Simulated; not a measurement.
# Bands by layer and vacuum level of monolayer GeS, strain +5 %, part 3 of 3

Aim: the bands that angle-resolved photoemission would see on monolayer GeS, strain +5 %, and the vacuum level.

DFT, PBEsol, plane-wave PAW, scalar-relativistic; PAW set soft_1.

So far, gap on the k-mesh (eV): step 2 (the crystal that the slab is cut from) 1.05.

**4. Layer-resolved bands, DOS and potential (continued)**

Shapes are the site's partial DOS without matrix elements, which overweights lines from ligand s bands. Emission peaks, by row:

| line | energy (eV) | height (%) |
| --- | --- | --- |
| Ge K-beta valence | -12.46 | 28.55 |
| Ge K-beta valence | -2.965 | 100 |
| Ge K-beta valence, E along x | -12.41 | 30.93 |
| Ge K-beta valence, E along x | -3.215 | 108.3 |
| Ge K-beta valence, E along y | -12.51 | 25.62 |
| Ge K-beta valence, E along y | -2.915 | 99.38 |
| Ge K-beta valence, E along z | -12.56 | 29.2 |
| Ge K-beta valence, E along z | -0.8149 | 127.7 |
| Ge L3-N1 | -12.91 | 19.37 |
| Ge L3-N1 | -7.565 | 100 |
| Ge L3-N1 | -3.465 | 15.9 |
| Ge L3-N1 | -0.7149 | 42.45 |
| S K-beta | -7.515 | 24.88 |
| S K-beta | -2.365 | 100 |
| S K-beta | -0.8149 | 77.5 |
| S K-beta, E along x | -7.515 | 27.2 |
| S K-beta, E along x | -3.315 | 95.36 |
| S K-beta, E along y | -7.465 | 22.03 |
| S K-beta, E along y | -2.365 | 110.1 |
| S K-beta, E along y | -0.7649 | 84.02 |
| S K-beta, E along z | -7.515 | 25.43 |
| S K-beta, E along z | -2.415 | 102.2 |
| S K-beta, E along z | -0.6649 | 83.77 |
| S L2,3 | -12.31 | 100 |
| S L2,3 | -7.215 | 11.17 |

Broadened DOS, unweighted empty DOS against E, zero at the valence-band maximum; read off at these points:

| E (eV) | broadened DOS, unweighted empty DOS (states/eV/cell) |
| --- | --- |
| -0.94 | 0 |
| -0.64 | 0 |
| -0.24 | 0 |
| -0.04 | 0 |
| 0.06 | 0 |
| 0.36 | 0 |
| 0.76 | 8.1e-6 |
| 1.06 | 0.00124 |
| 1.36 | 0.0384 |
| 1.76 | 0.489 |
| 2.06 | 1.50 |
| 2.46 | 3.71 |
| 2.66 | 4.02 |
| 2.76 | 3.75 |
| 3.06 | 2.91 |
| 3.46 | 3.73 |
| 3.66 | 4.32 |
| 3.76 | 4.32 |
| 4.06 | 3.47 |
| 4.46 | 2.60 |
| 4.76 | 3.25 |

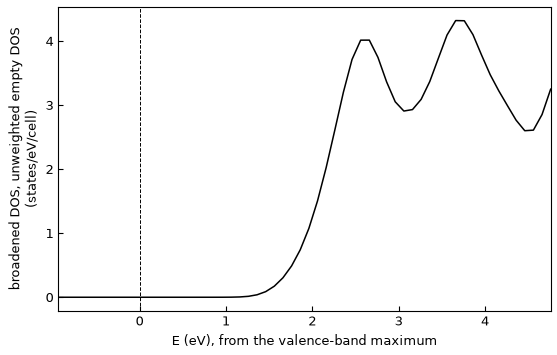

Broadened DOS, unweighted empty DOS, plotted against E.

The spectra weight each projected shell by its atomic cross section (Dirac–Hartree–Slater) and angular factor, for linear light with the analyser at 0° from the polarisation. Broadening, on top of any smearing of the DOS itself: a Gaussian of 0.35 eV and a Lorentzian of 0.05 eV plus 0.03 times the binding energy (full widths), Fermi edge at 300 K. Each atom is damped by exp[−depth/(λ cos θ)], θ = 45° from the normal, λ from the universal curve. Curves are cut 10 eV under the photon energy, above any shell that the free atom's threshold puts out of reach, or at the lower edge of the window: 11.1 eV at 21.2 eV, 26 eV at 60 eV, 26 eV at 150 eV, 26 eV at 1486.7 eV and 26 eV at 9251.7 eV. Dipole terms alone, which is rough above 3 keV; no background, satellites or final-state effects.

How the area divides among the shells (%):

| shell | 21.2 eV | 60 eV | 150 eV | 1486.7 eV | 9251.7 eV |
| --- | --- | --- | --- | --- | --- |
| Ge 4s | 0.0 | 6.1 | 1.4 | 8.0 | 50.0 |
| Ge 4p | 20.2 | 0.6 | 0.4 | 3.4 | 4.8 |
| Ge 3d | 0.0 | 55.8 | 88.4 | 74.3 | 13.3 |
| S 3s | 0.0 | 14.4 | 2.9 | 9.8 | 30.2 |
| S 3p | 79.7 | 23.2 | 6.9 | 4.6 | 1.7 |

Regions along c: top from 10.0 to 14.1 Å, middle from 8.2 to 9.4 Å. The top region's edge passes close to a layer, so the weights are only a guide.

States with weight above 0.08 nearest the zero at X of the zone, within the window kept, -6.9 to 4.3 eV (levels that the program groups as degenerate share a row):

| E (eV) | weight, total | weight, top | weight, middle |
| --- | --- | --- | --- |
| -3.19 | 2.00 | 0.41 | 0.58 |
| -2.09 | 2.00 | 0.44 | 0.49 |
| -0.92 | 2.00 | 0.58 | 0.39 |
| 2.10 | 2.00 | 0.53 | 0.32 |
| 3.04 | 2.00 | 0.51 | 0.31 |
| 4.21 | 2.00 | 0.62 | 0.26 |

States with weight above 0.08 nearest the zero at Γ of the zone, within the window kept, -6.9 to 4.3 eV (levels that the program groups as degenerate share a row):

| E (eV) | weight, total | weight, top | weight, middle |
| --- | --- | --- | --- |
| -3.88 | 1.00 | 0.30 | 0.26 |
| -3.16 | 1.00 | 0.19 | 0.28 |
| -3.08 | 1.00 | 0.17 | 0.24 |
| -1.61 | 1.00 | 0.22 | 0.12 |
| -1.14 | 1.00 | 0.26 | 0.11 |
| 0.00 | 1.00 | 0.34 | 0.22 |
| 2.26 | 1.00 | 0.32 | 0.14 |
| 2.46 | 1.00 | 0.20 | 0.25 |
| 3.05 | 1.00 | 0.24 | 0.18 |
| 3.98 | 1.00 | 0.20 | 0.23 |

States with weight above 0.08 nearest the zero at Y of the zone, within the window kept, -6.9 to 4.3 eV (levels that the program groups as degenerate share a row):

| E (eV) | weight, total | weight, top | weight, middle |
| --- | --- | --- | --- |
| -2.27 | 2.00 | 0.59 | 0.56 |
| -2.20 | 2.00 | 0.37 | 0.39 |
| -0.62 | 2.00 | 0.43 | 0.48 |
| 2.04 | 2.00 | 0.56 | 0.24 |
| 3.62 | 2.00 | 0.50 | 0.31 |
| 4.09 | 2.00 | 0.63 | 0.28 |

States with weight above 0.08 nearest the zero at S of the zone, within the window kept, -6.9 to 4.3 eV (levels that the program groups as degenerate share a row):

| E (eV) | weight, total | weight, top | weight, middle |
| --- | --- | --- | --- |
| -3.99 | 2.00 | 0.42 | 0.49 |
| -3.37 | 2.00 | 0.50 | 0.37 |
| -0.92 | 2.00 | 0.66 | 0.35 |
| 3.70 | 2.00 | 0.59 | 0.46 |

The largest force component on a free atom is 0.015 eV/Å, so the atoms are at rest for these settings too.

**5. Outcome**

```yaml
ionisation_potential: 5.26 eV
electron_affinity_kohn_sham: 3.52 eV
```

What this shows: The valence top of monolayer GeS, strain +5 % lies 5.26 eV below the vacuum and the lowest empty level 3.52 eV. The gap on the path is indirect, from Γ to a point between Γ and Y. The scalar-relativistic gap is 0.69 eV wider than in the crystal as given, the usual direction, since the bands that disperse along the stacking narrow in few sheets; relaxation of the sheet may add to it. At 21.2 eV the valence spectrum has its highest listed peaks within 10.7 eV at 0.8 eV (S 3p), 2.3 eV (S 3p) and 3.4 eV (S 3p). At 1486.7 eV the valence spectrum has its highest listed peaks within 13 eV at 0.8 eV (mixed, Ge 4s leading), 2.3 eV (S 3p), 3.4 eV (mixed, S 3p leading), 7.7 eV (Ge 4s) and 12.2 eV (S 3s), and the deeper Ge 3d line at 24.1 eV is higher still (without the spin–orbit splitting that a measurement shows). The shell named is the one with most of the intensity, cross sections included, not always the one with most states there. In the main run, from 1486.7 eV towards hard X-rays the Ge 4s share grows by 42 points, as its cross section falls more slowly with photon energy than those of the shells it gains on. The strain counts from the parent's lattice, not from this functional's own. Where the k-mesh misses a band edge that the path finds, ionisation potential and affinity are moved to the path's edges (step: bands). Semilocal functionals put filled localised shells such as Ge 3d too near the top of the filled states. The affinity uses the Kohn–Sham gap, which is too small, so the true affinity is lower and the true ionisation potential usually higher.

Run times and hardware (GeS, cutoff 420 eV), all on 4 threads of Intel Xeon 6975P-C (Granite Rapids), shared host:

| run | level | atoms | k-mesh | dense mesh | wall time |
| --- | --- | --- | --- | --- | --- |
| SCF and DOS | PBEsol | 8 | 4×8×6 | 4×12×10 | 10 s |
| relaxation of atoms | PBEsol+D3(BJ) | 4 | 6×6×1 | – | 5.4 s |
| SCF, states at listed k-points and DOS | PBEsol | 4 | 8×6×1 | – | 6.6 s |

[Logs are printed without paths, hosts, clocks, repeated set-up lines and the standing remarks that a program may print on its own settings, such as how far it seeks lower states.]

[Hosts, paths, dates, database ids (printed as entryN), source tags and the programs' standing remarks are cut or masked in the printed files.]

[Maps of the electrostatic potential energy from the program leave out the sawtooth potential of an applied field or a dipole correction, so their vacuum need not be flat; work functions include it.]
